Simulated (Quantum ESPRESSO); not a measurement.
# Grüneisen parameters and expansion of AgBr (Fm-3m), part 5 of 8

Which modes of AgBr drive its thermal expansion?

Measurements to reproduce:
- volume expansion coefficient 102.3 1e-6/K near room temperature (given in “Descriptors for thermal expansion in solids”, 2017, arXiv:1701.03966)

Quantum ESPRESSO 7.5; DFT LDA, scalar-relativistic, plane waves, GBRV ultrasoft pseudopotentials.

So far. Step 4 (Ground state at this cell): On a basis chosen for the relaxed cell the pressure is -0.035 GPa, small enough for phonons. Step 5 (Born charges and dielectric tensor): The Born charges sum to zero within 0.0018 e; the rest is removed before use. Acoustic frequencies in this log differ from zero by the error of the sum rule, which ph.x does not impose.

The database entry behind the starting cell differs from later determinations by our own check (about 0.6 % short of the room-temperature cell), so it need not match the best structure at ambient conditions.

## Step 6: Forces on a displaced cell

System of this step: AgBr. Symmetry: Imm2, No. 44, orthorhombic system. Conventional cell: a = 7.874 Å, b = 11.136 Å, c = 7.874 Å, α = 90.00°, β = 90.00°, γ = 90.00°. Nearest to Ag lie 6 Br at 2.77 to 2.80 Å. Nearest to Ag lie 6 Br at 2.78 Å. Ag has 6 Br at 2.78 Å nearest. Nearest to Br lie 6 Ag at 2.78 Å. Farther neighbours and most contacts between anions are not listed.

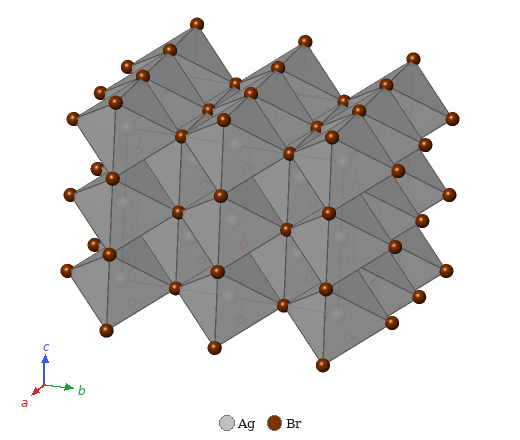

The cell of this step (silver light grey, bromine brown). Some periodic images of atoms are drawn too.

disp-00001.in reads:

```
 &control
    calculation='scf',
    prefix='x',
    outdir='./tmp',
    pseudo_dir='./pseudo',
    tprnfor=.true.,
    disk_io='none',
 /
 &system
    ibrav=0,
    nat=16,
    ntyp=2,
    ecutwfc=40.0,
    ecutrho=240.0,
    occupations='fixed',
    nbnd=106,
 /
 &electrons
    conv_thr=1.0d-11,
    mixing_beta=0.7,
    electron_maxstep=100,
 /
ATOMIC_SPECIES
 Ag    107.8682  Ag.upf
 Br     79.9040  Br.upf
CELL_PARAMETERS angstrom
     0.000000000    5.567845962    5.567845962
     5.567845962    0.000000000    5.567845962
     5.567845962    5.567845962    0.000000000
ATOMIC_POSITIONS crystal
 Ag     0.002539965   0.000000000   0.000000000
 Ag     0.500000000   0.000000000   0.000000000
 Ag     0.000000000   0.500000000   0.000000000
 Ag     0.500000000   0.500000000   0.000000000
 Ag     0.000000000   0.000000000   0.500000000
 Ag     0.500000000   0.000000000   0.500000000
 Ag     0.000000000   0.500000000   0.500000000
 Ag     0.500000000   0.500000000   0.500000000
 Br     0.250000000   0.250000000   0.250000000
 Br     0.750000000   0.250000000   0.250000000
 Br     0.250000000   0.750000000   0.250000000
 Br     0.750000000   0.750000000   0.250000000
 Br     0.250000000   0.250000000   0.750000000
 Br     0.750000000   0.250000000   0.750000000
 Br     0.250000000   0.750000000   0.750000000
 Br     0.750000000   0.750000000   0.750000000
K_POINTS automatic
 4 4 4 0 0 0
```

Launch:

```bash
$ OMP_NUM_THREADS=1 mpirun -n 4 pw.x -nk 4 -in disp-00001.in > disp-00001.out
```

Output:

```text
[banner, memory and clock lines left out]
Program PWSCF v.7.5

     Message from routine setup:
     using ibrav=0 with symmetry is DISCOURAGED, use correct ibrav instead

     G-vector sticks info

     bravais-lattice index     =            0
     lattice parameter (alat)  =      14.8799  a.u.
     unit-cell volume          =    2329.6369 (a.u.)^3
     number of atoms/cell      =           16
     number of atomic types    =            2
     number of electrons       =       208.00
     number of Kohn-Sham states=          106
     kinetic-energy cutoff     =      40.0000  Ry
     charge density cutoff     =     240.0000  Ry
     scf convergence threshold =      1.0E-11
     mixing beta               =       0.7000
     number of iterations used =            8  plain     mixing
     Exchange-correlation=  SLA  PZ   NOGX NOGC
                           (   1   1   0   0   0   0   0)

     celldm(1)=  14.879936  celldm(2)=   0.000000  celldm(3)=   0.000000
     celldm(4)=   0.000000  celldm(5)=   0.000000  celldm(6)=   0.000000

     crystal axes: (cart. coord. in units of alat)
               a(1) = (   0.000000   0.707107   0.707107 )
               a(2) = (   0.707107   0.000000   0.707107 )
               a(3) = (   0.707107   0.707107   0.000000 )

     reciprocal axes: (cart. coord. in units 2 pi/alat)
               b(1) = ( -0.707107  0.707107  0.707107 )
               b(2) = (  0.707107 -0.707107  0.707107 )
               b(3) = (  0.707107  0.707107 -0.707107 )

     PseudoPot. # 1 for Ag read from file:
     ./pseudo/Ag.upf
     Pseudo is Ultrasoft + core correction, Zval = 19.0
     Using radial grid of  887 points,  6 beta functions with:
                l(1) =   0
                l(2) =   0
                l(3) =   1
                l(4) =   1
                l(5) =   2
                l(6) =   2
     Q(r) pseudized with  6 coefficients,  rinner =    1.300   1.300   1.300
                                                       1.300   1.300

     PseudoPot. # 2 for Br read from file:
     ./pseudo/Br.upf
     Pseudo is Ultrasoft + core correction, Zval =  7.0
     Using radial grid of  879 points,  6 beta functions with:
                l(1) =   0
                l(2) =   0
                l(3) =   1
                l(4) =   1
                l(5) =   2
                l(6) =   2
     Q(r) pseudized with  8 coefficients,  rinner =    1.100   1.100   1.100
                                                       1.100   1.100

     atomic species   valence    mass     pseudopotential
     Ag               19.00   107.86820     Ag( 1.00)
     Br                7.00    79.90400     Br( 1.00)

      4 Sym. Ops. (no inversion) found

   Cartesian axes

     site n.     atom                  positions (alat units)
         1        Ag     tau(   1) = (   0.0000000   0.0017960   0.0017960  )
         2        Ag     tau(   2) = (   0.0000000   0.3535534   0.3535534  )
         3        Ag     tau(   3) = (   0.3535534   0.0000000   0.3535534  )
         4        Ag     tau(   4) = (   0.3535534   0.3535534   0.7071068  )
         5        Ag     tau(   5) = (   0.3535534   0.3535534   0.0000000  )
         6        Ag     tau(   6) = (   0.3535534   0.7071068   0.3535534  )
         7        Ag     tau(   7) = (   0.7071068   0.3535534   0.3535534  )
         8        Ag     tau(   8) = (   0.7071068   0.7071068   0.7071068  )
         9        Br     tau(   9) = (   0.3535534   0.3535534   0.3535534  )
        10        Br     tau(  10) = (   0.3535534   0.7071068   0.7071068  )
        11        Br     tau(  11) = (   0.7071068   0.3535534   0.7071068  )
        12        Br     tau(  12) = (   0.7071068   0.7071068   1.0606602  )
        13        Br     tau(  13) = (   0.7071068   0.7071068   0.3535534  )
        14        Br     tau(  14) = (   0.7071068   1.0606602   0.7071068  )
        15        Br     tau(  15) = (   1.0606602   0.7071068   0.7071068  )
        16        Br     tau(  16) = (   1.0606602   1.0606602   1.0606602  )

     number of k points=    18
                       cart. coord. in units 2pi/alat
        k(    1) = (   0.0000000   0.0000000   0.0000000), wk =   0.0312500
        k(    2) = (   0.1767767   0.1767767  -0.1767767), wk =   0.1250000
        k(    3) = (  -0.3535534  -0.3535534   0.3535534), wk =   0.0625000
        k(    4) = (   0.3535534   0.0000000   0.0000000), wk =   0.0625000
        k(    5) = (  -0.1767767  -0.5303301   0.5303301), wk =   0.1250000
        k(    6) = (   0.0000000  -0.3535534   0.3535534), wk =   0.0625000
        k(    7) = (  -0.7071068   0.0000000   0.0000000), wk =   0.0312500
        k(    8) = (  -0.7071068   0.3535534   0.0000000), wk =   0.1250000
        k(    9) = (   0.1767767   0.1767767   0.1767767), wk =   0.1250000
        k(   10) = (  -0.3535534  -0.3535534  -0.3535534), wk =   0.0625000
        k(   11) = (   0.0000000   0.3535534  -0.0000000), wk =   0.1250000
        k(   12) = (  -0.5303301  -0.1767767  -0.5303301), wk =   0.2500000
        k(   13) = (   0.5303301   0.1767767  -0.5303301), wk =   0.2500000
        k(   14) = (   0.1767767   0.5303301   0.5303301), wk =   0.1250000
        k(   15) = (  -0.3535534  -0.0000000  -0.3535534), wk =   0.2500000
        k(   16) = (  -0.0000000   0.3535534   0.3535534), wk =   0.0625000
        k(   17) = (  -0.0000000  -0.7071068   0.0000000), wk =   0.0625000
        k(   18) = (   0.3535534  -0.7071068   0.0000000), wk =   0.0625000

     Dense  grid:   146399 G-vectors     FFT dimensions: (  75,  75,  75)

     Smooth grid:    79231 G-vectors     FFT dimensions: (  60,  60,  60)

     Check: negative core charge=   -0.000001

     Initial potential from superposition of free atoms

     starting charge     203.9996, renormalised to     208.0000
     Starting wfcs are  136 randomized atomic wfcs

     per-process dynamical memory:   214.4 Mb

     Self-consistent Calculation

     iteration #  1     ecut=    40.00 Ry     beta= 0.70
     Davidson diagonalization with overlap
     ethr =  1.00E-02,  avg # of iterations =  2.0

     total energy              =   -2735.08701444 Ry
     estimated scf accuracy    <       5.87851233 Ry

     iteration #  2     ecut=    40.00 Ry     beta= 0.70
     Davidson diagonalization with overlap
     ethr =  2.83E-03,  avg # of iterations =  2.5

     total energy              =   -2737.30501865 Ry
     estimated scf accuracy    <       6.78546543 Ry

     iteration #  3     ecut=    40.00 Ry     beta= 0.70
     Davidson diagonalization with overlap
     ethr =  2.83E-03,  avg # of iterations =  2.0

     total energy              =   -2738.37544824 Ry
     estimated scf accuracy    <       0.09808767 Ry

     iteration #  4     ecut=    40.00 Ry     beta= 0.70
     Davidson diagonalization with overlap
     ethr =  4.72E-05,  avg # of iterations =  3.2

     total energy              =   -2738.40368612 Ry
     estimated scf accuracy    <       0.00046968 Ry

     iteration #  5     ecut=    40.00 Ry     beta= 0.70
     Davidson diagonalization with overlap
     ethr =  2.26E-07,  avg # of iterations =  5.6

     total energy              =   -2738.40410518 Ry
     estimated scf accuracy    <       0.00003745 Ry

     iteration #  6     ecut=    40.00 Ry     beta= 0.70
     Davidson diagonalization with overlap
     ethr =  1.80E-08,  avg # of iterations =  2.9

     total energy              =   -2738.40411669 Ry
     estimated scf accuracy    <       0.00001351 Ry

     iteration #  7     ecut=    40.00 Ry     beta= 0.70
     Davidson diagonalization with overlap
     ethr =  6.50E-09,  avg # of iterations =  2.0

     total energy              =   -2738.40411868 Ry
     estimated scf accuracy    <       0.00000087 Ry

     iteration #  8     ecut=    40.00 Ry     beta= 0.70
     Davidson diagonalization with overlap
     ethr =  4.20E-10,  avg # of iterations =  2.3

     total energy              =   -2738.40411886 Ry
     estimated scf accuracy    <       0.00000041 Ry

     iteration #  9     ecut=    40.00 Ry     beta= 0.70
     Davidson diagonalization with overlap
     ethr =  1.96E-10,  avg # of iterations =  2.0

     total energy              =   -2738.40411889 Ry
     estimated scf accuracy    <       0.00000005 Ry

     iteration # 10     ecut=    40.00 Ry     beta= 0.70
     Davidson diagonalization with overlap
     ethr =  2.21E-11,  avg # of iterations =  2.0

     total energy              =   -2738.40411890 Ry
     estimated scf accuracy    <          4.2E-09 Ry

     iteration # 11     ecut=    40.00 Ry     beta= 0.70
     Davidson diagonalization with overlap
     ethr =  2.02E-12,  avg # of iterations =  2.2

     total energy              =   -2738.40411890 Ry
     estimated scf accuracy    <          2.2E-10 Ry

     iteration # 12     ecut=    40.00 Ry     beta= 0.70
     Davidson diagonalization with overlap
     ethr =  1.08E-13,  avg # of iterations =  3.0

     total energy              =   -2738.40411890 Ry
     estimated scf accuracy    <          2.5E-10 Ry

     iteration # 13     ecut=    40.00 Ry     beta= 0.70
     Davidson diagonalization with overlap
     ethr =  1.08E-13,  avg # of iterations =  2.0

     End of self-consistent calculation

          k = 0.0000 0.0000 0.0000 (  9841 PWs)   bands (ev):

   -80.8486 -80.8483 -80.8482 -80.8482 -80.8482 -80.8482 -80.8482 -80.8481
   -44.4394 -44.4394 -44.4394 -44.4393 -44.4393 -44.4393 -44.4392 -44.4384
   -44.4383 -44.4383 -44.4383 -44.4383 -44.4382 -44.4376 -44.4376 -44.4375
   -44.4375 -44.4375 -44.4375 -44.4375 -44.4375 -44.4371 -44.4371 -44.4371
    -6.2749  -5.6811  -5.6788  -5.6762  -5.6761  -5.6537  -5.6511  -5.6490
     3.3329   3.3330   3.3331   3.3331   4.4462   4.4463   4.4464   4.6487
     4.6491   4.6491   4.6491   4.6492   4.6492   4.6492   4.6493   5.8453
     5.8454   5.8454   6.1475   6.1476   6.1480   6.1481   6.1485   6.1489
     6.2104   6.2106   6.2109   6.2129   6.2132   6.4168   6.4169   6.4169
     6.6084   6.6084   6.6085   6.6085   6.6085   6.6085   6.6086   6.6086
     6.7403   6.7404   6.7405   6.7405   6.7405   6.7405   6.9066   6.9068
     6.9069   7.0018   7.0019   7.0021   7.0021   7.2282   7.2283   7.2285
     9.5053   9.5053   9.5055   9.5056   9.5056   9.5056   9.5056   9.5056
     9.8807  10.6328

          k = 0.1768 0.1768-0.1768 (  9918 PWs)   bands (ev):

   -80.8486 -80.8483 -80.8482 -80.8482 -80.8482 -80.8482 -80.8482 -80.8481
   -44.4395 -44.4394 -44.4394 -44.4393 -44.4393 -44.4393 -44.4393 -44.4385
   -44.4384 -44.4384 -44.4384 -44.4383 -44.4383 -44.4380 -44.4378 -44.4378
[...]
10.8398  11.2614

          k =-0.3536-0.3536 0.3536 (  9906 PWs)   bands (ev):

[...]
12.2541  12.2542

          k = 0.3536 0.0000 0.0000 (  9965 PWs)   bands (ev):

[...]
11.2478  11.3232

          k =-0.1768-0.5303 0.5303 (  9946 PWs)   bands (ev):

[...]
12.4529  12.4840

          k = 0.0000-0.3536 0.3536 (  9977 PWs)   bands (ev):

[...]
11.9294  12.1690

          k =-0.7071 0.0000 0.0000 (  9922 PWs)   bands (ev):

[...]
12.7602  12.7602

          k =-0.7071 0.3536 0.0000 (  9964 PWs)   bands (ev):

[...]
13.2756  13.2785

          k = 0.1768 0.1768 0.1768 (  9918 PWs)   bands (ev):

[...]
10.8398  11.2613

          k =-0.3536-0.3536-0.3536 (  9906 PWs)   bands (ev):

[...]
12.2497  12.2586

          k = 0.0000 0.3536-0.0000 (  9965 PWs)   bands (ev):

[...]
11.2479  11.3232

          k =-0.5303-0.1768-0.5303 (  9946 PWs)   bands (ev):

[...]
12.4529  12.4840

          k = 0.5303 0.1768-0.5303 (  9946 PWs)   bands (ev):

[...]
12.4529  12.4840

          k = 0.1768 0.5303 0.5303 (  9946 PWs)   bands (ev):

[...]
12.4529  12.4840

          k =-0.3536-0.0000-0.3536 (  9977 PWs)   bands (ev):

[...]
11.9294  12.1690

          k =-0.0000 0.3536 0.3536 (  9977 PWs)   bands (ev):

[...]
11.9294  12.1692

          k =-0.0000-0.7071 0.0000 (  9922 PWs)   bands (ev):

[...]
12.7594  12.7610

          k = 0.3536-0.7071 0.0000 (  9964 PWs)   bands (ev):

[...]
4.1210   4.1218   4.1248   4.1258   4.1795   4.1810   4.1831   4.1846
     4.7993   4.8000   4.8012   4.8018   4.8847   4.8848   4.8852   4.8854
     5.1054   5.1056   5.1110   5.1114   5.4869   5.4871   5.4883   5.4885
     6.3373   6.3375   6.3384   6.3385   6.5129   6.5135   6.5154   6.5158
     6.5891   6.5905   6.5917   6.5930   6.5993   6.6018   6.6022   6.6045
     7.0654   7.0701   7.0704   7.0745   7.0950   7.0950   7.0957   7.0966
     7.1219   7.1230   7.1260   7.1274   7.3572   7.3622   7.3630   7.3680
     8.4519   8.4534   8.4568   8.4582   8.7555   8.7571   8.7598   8.7616
    13.2753  13.2779

     highest occupied, lowest unoccupied level (ev):     9.5056    9.8807

!    total energy              =   -2738.40411890 Ry
     estimated scf accuracy    <          3.0E-12 Ry

     The total energy is the sum of the following terms:
     one-electron contribution =   -1461.62049325 Ry
     hartree contribution      =     809.15879173 Ry
     xc contribution           =    -436.28546192 Ry
     ewald contribution        =   -1649.65695546 Ry

     convergence has been achieved in  13 iterations

     Forces acting on atoms (cartesian axes, Ry/au):

     atom    1 type  1   force =    -0.00000000   -0.00143692   -0.00143692
     atom    2 type  1   force =     0.00000000    0.00027413    0.00027413
     atom    3 type  1   force =     0.00020535   -0.00000893    0.00006877
     atom    4 type  1   force =    -0.00020535    0.00006877   -0.00000893
     atom    5 type  1   force =     0.00020535    0.00006877   -0.00000893
     atom    6 type  1   force =    -0.00020535   -0.00000893    0.00006877
     atom    7 type  1   force =     0.00000000   -0.00013648   -0.00013648
     atom    8 type  1   force =     0.00000000    0.00022238    0.00022238
     atom    9 type  2   force =    -0.00000084   -0.00000804   -0.00000804
     atom   10 type  2   force =     0.00000308   -0.00007928   -0.00007928
     atom   11 type  2   force =    -0.00000000    0.00067754   -0.00008648
     atom   12 type  2   force =    -0.00000000   -0.00007249    0.00061328
     atom   13 type  2   force =     0.00000000   -0.00008648    0.00067754
     atom   14 type  2   force =    -0.00000000    0.00061328   -0.00007249
     atom   15 type  2   force =    -0.00000308   -0.00007928   -0.00007928
     atom   16 type  2   force =     0.00000084   -0.00000804   -0.00000804

     Total force =     0.002515     Total SCF correction =     0.000006
     Message from routine punch:
     Nothing written, as per user request (disk_io='none')
```

The job ended after 2.2 min (4 MPI ranks of AMD EPYC 7B13 (Zen 3), shared host).

Numbers from this step:

- gap on the k-mesh: 0.3751 eV

At this level the gap is 0.38 eV on the k-mesh of the self-consistent run, which can miss the band edges.

## Step 7: A displaced supercell

One atom (for the harmonic constants) or a pair of atoms (for the cubic ones) is moved by a few hundredths of an ångström; the forces on all atoms give a column of force constants. The threshold is tight because the forces are small.

disp-00002.in, as its differences from disp-00001.in of step 6:

```diff
@@ -30,3 +30,3 @@
 ATOMIC_POSITIONS crystal
- Ag     0.002539965   0.000000000   0.000000000
+ Ag     0.000000000   0.000000000   0.000000000
  Ag     0.500000000   0.000000000   0.000000000
@@ -38,3 +38,3 @@
  Ag     0.500000000   0.500000000   0.500000000
- Br     0.250000000   0.250000000   0.250000000
+ Br     0.252539965   0.250000000   0.250000000
  Br     0.750000000   0.250000000   0.250000000
```

Launch:

```bash
$ OMP_NUM_THREADS=1 mpirun -n 4 pw.x -nk 4 -in disp-00002.in > disp-00002.out
```

Output:

```text
[banner, memory and clock lines left out]
Program PWSCF v.7.5

     Message from routine setup:
     using ibrav=0 with symmetry is DISCOURAGED, use correct ibrav instead

     G-vector sticks info

     bravais-lattice index     =            0
     lattice parameter (alat)  =      14.8799  a.u.
     unit-cell volume          =    2329.6369 (a.u.)^3
     number of atoms/cell      =           16
     number of atomic types    =            2
     number of electrons       =       208.00
[...]
atom    1 type  1   force =     0.00000105   -0.00000806   -0.00000806
     atom    2 type  1   force =     0.00000525   -0.00007906   -0.00007906
     atom    3 type  1   force =     0.00000000    0.00061817   -0.00007641
[...]
atom   15 type  2   force =     0.00000000   -0.00025298   -0.00025298
     atom   16 type  2   force =    -0.00000000   -0.00026328   -0.00026328

     Total force =     0.003153     Total SCF correction =     0.000004
     Message from routine punch:
     Nothing written, as per user request (disk_io='none')
[key lines of the parts left out:]
!    total energy              =   -2738.40409797 Ry
convergence has been achieved in  13 iterations
```

Elapsed: 2.2 min, on 4 MPI ranks; 9 min of CPU time.

(Part 5 of 8 ends here.)

[Logs are printed without paths, hosts, clocks, repeated set-up lines and the standing remarks that a program may print on its own settings, such as how far it seeks lower states.]

[Hosts, paths, dates, database ids (printed as entryN), source tags and the programs' standing remarks are cut or masked in the printed files.]

[A step with changed settings may run another functional than the one named; its input shows which.]

[Of the runs on displaced cells, only some may be shown.]
